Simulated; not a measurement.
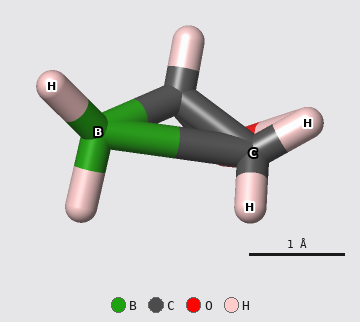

The input geometry (stick view, seen at a tilt).

## Run report: C2H5BO, single-point calculation

- system: C2H5BO
- method: RKS HSE06-d3bj/6-31G

Some settings of this run were made unusual or wrong on purpose. The geometry was changed on purpose from one at this level: PBE0-D4/def2-TZVP.

### Output
```
Functional definition: HSE06
  name "HSE06"
  cite "Heyd, Scuseria & Ernzerhof, J. Chem. Phys. 118, 8207 (2003) doi:10.1063/1.1564060"
  cite "Krukau, Vydrov, Izmaylov & Scuseria, J. Chem. Phys. 125, 224106 (2006) doi:10.1063/1.2404663"
  cite "Heyd & Scuseria, J. Chem. Phys. 120, 7274 (2004) doi:10.1063/1.1668634"
  cite "Ernzerhof & Perdew, J. Chem. Phys. 109, 3313 (1998) doi:10.1063/1.476928"
  cite "Perdew, Burke & Ernzerhof, Phys. Rev. Lett. 77, 3865 (1996) doi:10.1103/PhysRevLett.77.3865"
  parent pbe
  parameter a = 0.25
  parameter omega = 0.11/bohr
  # The whole range is PBE's own exchange, as in plane waves. The composition of these papers is wPBEh.
  exchange = pbe_x - a*pbe_x_sr(omega) + a*exact_x_sr(omega)
  correlation = pbe_c
466 factors; integrals over basis functions are off by at most 1.1e-3 eV
466 factors; integrals over basis functions are off by at most 1.8e-7 eV
mean field evaluation 1: about -4773.3468 eV, gradient 7.4e1 eV
mean field evaluation 2: about -4772.9377 eV, gradient 8.1e1 eV
mean field evaluation 4: about -4785.3885 eV, gradient 2.6e0 eV
mean field evaluation 8: about -4785.3973 eV, gradient 7.6e-3 eV
mean field -4785.39732759 eV, -175.8601081301 hartree, gradient 5.4e-5 eV, S^2 0.000000; 0 other end points of the search recorded, 0 dependent functions left out
the calculation of the forces begins
reference -4785.39734908 eV, -175.8601089200 hartree; 15, 15 occupied and 31, 31 virtual orbitals, 466 factors
Total energy: -4785.48125466 eV, -175.8631923932 hartree
Atom 0 at    -0.437305     0.694740    -0.425014 Å, force   -16.907038    18.241553    -6.376288 eV/Å
Atom 1 at     0.397279     0.127817    -0.117686 Å, force   -25.451190    32.037993   -30.269143 eV/Å
Atom 2 at     0.107242    -0.654891     0.429968 Å, force   -42.901028     4.162074    80.292090 eV/Å
Atom 3 at     0.475340    -0.844716    -0.330126 Å, force    55.389794   -79.503381  -121.848522 eV/Å
Atom 4 at    -1.068943     0.298870    -0.750004 Å, force   -20.694944   -12.198875   -11.044991 eV/Å
Atom 5 at    -0.476307     1.518385    -0.350391 Å, force    -1.778000    23.889409     2.488676 eV/Å
Atom 6 at     0.916845     0.380999     0.025469 Å, force    77.891471    41.134515    21.841614 eV/Å
Atom 7 at    -0.523139    -0.820075     0.523539 Å, force   -59.022544   -15.603315    12.516611 eV/Å
Atom 8 at     0.503585    -0.797110     0.933989 Å, force    33.473480   -12.159973    52.399951 eV/Å
Dipole moment:     0.126508    -0.093946     0.317104 e Å
```

The run was set up as follows.

### Input
```yaml
crystal:
  periodic: [false, false, false]
  atoms:
    - {symbol: B, position_ang: [-0.437305, 0.694740, -0.425014]}
    - {symbol: C, position_ang: [0.397279, 0.127817, -0.117686]}
    - {symbol: C, position_ang: [0.107242, -0.654891, 0.429968]}
    - {symbol: O, position_ang: [0.475340, -0.844716, -0.330126]}
    - {symbol: H, position_ang: [-1.068943, 0.298870, -0.750004]}
    - {symbol: H, position_ang: [-0.476307, 1.518385, -0.350391]}
    - {symbol: H, position_ang: [0.916845, 0.380999, 0.025469]}
    - {symbol: H, position_ang: [-0.523139, -0.820075, 0.523539]}
    - {symbol: H, position_ang: [0.503585, -0.797110, 0.933989]}
basis:
  gaussian: {orbitals: 6-31G, fitting: {mean_field: cc-pVTZ-jkfit}}
hamiltonian: {xc: {name: HSE06}, dispersion: d3bj}
output: {forces: true}
```

Launched with:
```bash
dft run in.yaml --threads 2 --pin off --events-out ev --progress --plain --max-ram 4352MiB
```

### Outcome

- outcome: converged
- total energy: −4785.4813 eV
- mean-field energy: −4785.3973 eV
- dispersion energy: −0.0839 eV
- SCF solution under orbital rotations: stable
- largest force (length of the vector): 155.679 eV/Å
- dipole moment: 1.70 D
- hardware: 2 threads of AMD EPYC, 15 GiB of memory available, shared host
- wall time: 0.65 s (CPU time 1.1 s)
- peak memory: 0.12 GiB

### Diagnosis

The input was spoiled on purpose: squeeze. The program still converged; that alone doesn't make its numbers results for the intended system.
